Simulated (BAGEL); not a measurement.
# HF/6-311+G(d,p) (density fitting with qzvpp-jkfit) run of SiH2Cl2 (SMILES Cl[SiH2]Cl)

Aim: the electronic atomisation energy of SiH2Cl2 at HF/6-311+G** (density fitting with qzvpp-jkfit), from 4 runs. 

Program for the calculation: BAGEL 1.2.2.

15 further runs of the same task are left out: 2 that didn't finish, 13 set aside as unsound or not needed.

**Experimental background.**

From NIST CCCBDB, for the gas: dipole moment 1.13 D.

The runs below are set against these values where they give the same quantity.

**1. The system as given**

SiH2Cl2 has 5 atoms, charge 0, and is taken as a singlet. As SMILES, `Cl[SiH2]Cl`. The coordinates come from a PBE0-D4/def2-TZVP relaxation.

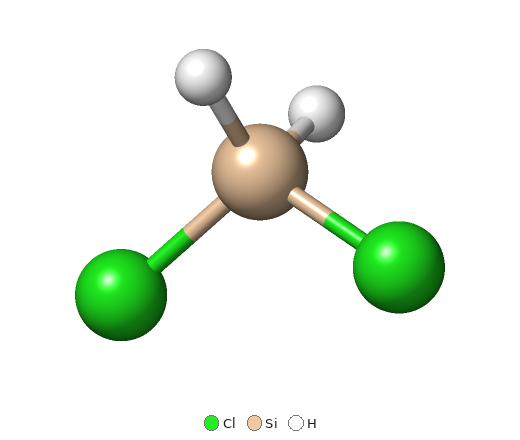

Viewed from a chosen angle; chlorine green, silicon light orange, hydrogen white.

**2. The energy at HF/6-311+G(d,p) (density fitting with qzvpp-jkfit)**

File input.json:

```json
{ "bagel" : [

{
  "title" : "molecule",
  "basis" : "6-311+gss.json",
  "df_basis" : "qzvpp-jkfit",
  "angstrom" : true,
  "geometry" : [
    { "atom" : "Cl", "xyz" : [      -1.036100,      -0.393400,       1.609300 ] },
    { "atom" : "Si", "xyz" : [       0.136800,      -0.071700,      -0.028900 ] },
    { "atom" : "Cl", "xyz" : [      -0.799200,       1.196800,      -1.324000 ] },
    { "atom" : "H", "xyz" : [       0.352000,      -1.362200,      -0.711200 ] },
    { "atom" : "H", "xyz" : [       1.396500,       0.556600,       0.413400 ] }
  ]
},

{
  "title" : "hf",
  "charge" : 0
},

{
  "title" : "print",
  "file" : "orbitals.molden",
  "orbitals" : true
}

]}
```

The basis set 6-311+G** is read from a file made from the Basis Set Exchange's data (not shown).

On the command line:

```sh
$ BAGEL_NUM_THREADS=1 BAGEL input.json > input.out
```

The program printed:

```text
* using 1 threads per process

  ===============================================================
  ===============================================================

  *** Geometry ***

  { "atom" : "Cl", "xyz" : [     -1.957945,     -0.743418,      3.041136 ] },
  { "atom" : "Si", "xyz" : [      0.258515,     -0.135493,     -0.054613 ] },
  { "atom" : "Cl", "xyz" : [     -1.510269,      2.261624,     -2.501997 ] },
  { "atom" : "H", "xyz" : [      0.665184,     -2.574185,     -1.343973 ] },
  { "atom" : "H", "xyz" : [      2.639003,      1.051822,      0.781213 ] },

  Number of auxiliary basis functions:      420

  Since a DF basis is specified, we compute 2- and 3-index integrals:
    o Being stored without compression. Storage requirement is 0.035 GB

  Number of basis functions:      102
  Number of electrons      :       50

    * METHOD: MOLECULE                             0.17

  *** RHF ***

  === Nuclear Repulsion ===
   191.9634209879

      * DIIS with orbital gradients will be used.

  === RHF iteration (6-311+gss.json) ===
      0      -1209.13930979          0.01042291           0.07
      1      -1209.20636051          0.00425261           0.06
      2      -1209.21548681          0.00087075           0.06
      3      -1209.21619326          0.00017333           0.06
      4      -1209.21621782          0.00004945           0.06
      5      -1209.21622152          0.00001139           0.06
      6      -1209.21622170          0.00000192           0.06
      7      -1209.21622171          0.00000041           0.06
      8      -1209.21622171          0.00000010           0.06
      9      -1209.21622171          0.00000002           0.06
     10      -1209.21622171          0.00000001           0.06
    * SCF iteration converged.

    * Permanent dipole moment:
           (   -0.641951,     0.288131,     0.104515) a.u.

    * METHOD: HF                                   0.86

    * METHOD: PRINT                                0.03

  ===============================================================
```

Run time: 1.2 s. Hardware: 1 thread of Arm Neoverse V1, shared host; peak memory 0.12 GiB.

**3. The Cl atom, same level**

File job.json:

```json
{ "bagel": [

{
  "title": "molecule",
  "basis": "6-311+gss.json",
  "df_basis": "qzvpp-jkfit",
  "angstrom": "true",
  "geometry": [
    { "atom": "Cl", "xyz": [       0.000000,       0.000000,       0.000000 ] }
  ]
},

{ "title": "uhf", "nopen": 1 },

{ "title": "print", "file": "orbitals.molden", "orbitals": "true" }

]}
```

The basis set 6-311+G** is read from a file made from the Basis Set Exchange's data (not shown).

Run the same way, it converges to -459.47424 Eh (log not shown).

**4. The H atom at the same level**

File input.json:

```json
{ "bagel" : [

{
  "title" : "molecule",
  "basis" : "6-311+gss.json",
  "df_basis" : "qzvpp-jkfit",
  "angstrom" : true,
  "geometry" : [
    { "atom" : "H", "xyz" : [       0.000000,       0.000000,       0.000000 ] }
  ]
},

{
  "title" : "uhf",
  "nopen" : 1
},

{
  "title" : "print",
  "file" : "orbitals.molden",
  "orbitals" : true
}

]}
```

The basis set 6-311+G** is read from a file made from the Basis Set Exchange's data (not shown).

Run the same way, it converges to -0.49981 Eh (log not shown).

**5. The Si atom at the same level**

File hf.json:

```json
{ "bagel" : [

{
  "title" : "molecule",
  "basis" : "6-311+gss.json",
  "df_basis" : "qzvpp-jkfit",
  "angstrom" : true,
  "geometry" : [
    { "atom" : "Si", "xyz" : [       0.000000,       0.000000,       0.000000 ] }
  ]
},

{ "title" : "uhf", "nopen" : 2 },

{ "title" : "print", "file" : "orbitals.molden", "orbitals" : true }

]}
```

The basis set 6-311+G** is read from a file made from the Basis Set Exchange's data (not shown).

Run the same way, it converges to -288.85052 Eh (log not shown).

**6. Outcome**

Level: HF/6-311+G** (density fitting with qzvpp-jkfit).

| quantity | value |
| --- | --- |
| molecule: total energy | -1209.21622 Eh |
| molecule: dipole moment | 1.81 D |
| molecule: HOMO energy | -12.48 eV |
| molecule: LUMO energy | 1.51 eV |
| molecule: HOMO–LUMO gap | 14.00 eV |
| Cl atom: total energy | -459.47424 Eh |
| Cl atom: dipole moment | 0.00 D |
| Cl atom: ⟨S²⟩ | 0.755 |
| H atom: total energy | -0.49981 Eh |
| H atom: dipole moment | 0.00 D |
| H atom: ⟨S²⟩ | 0.750 |
| Si atom: total energy | -288.85052 Eh |
| Si atom: dipole moment | 0.00 D |
| Si atom: ⟨S²⟩ | 2.006 |
| electronic atomisation energy | 11.364 eV |

In words: Taking the molecule apart into free atoms costs 11.36 eV (262 kcal/mol), before zero-point energy and without spin-orbit coupling. Hartree–Fock lacks the correlation of the bonding pairs, which as a rule makes this value much too low; in minimal bases other errors can mask that. At HF/6-311+G**: Experiment gives 1.13 D for the dipole moment (NIST CCCBDB), so the computed value is 0.68 D (60 %) too high.
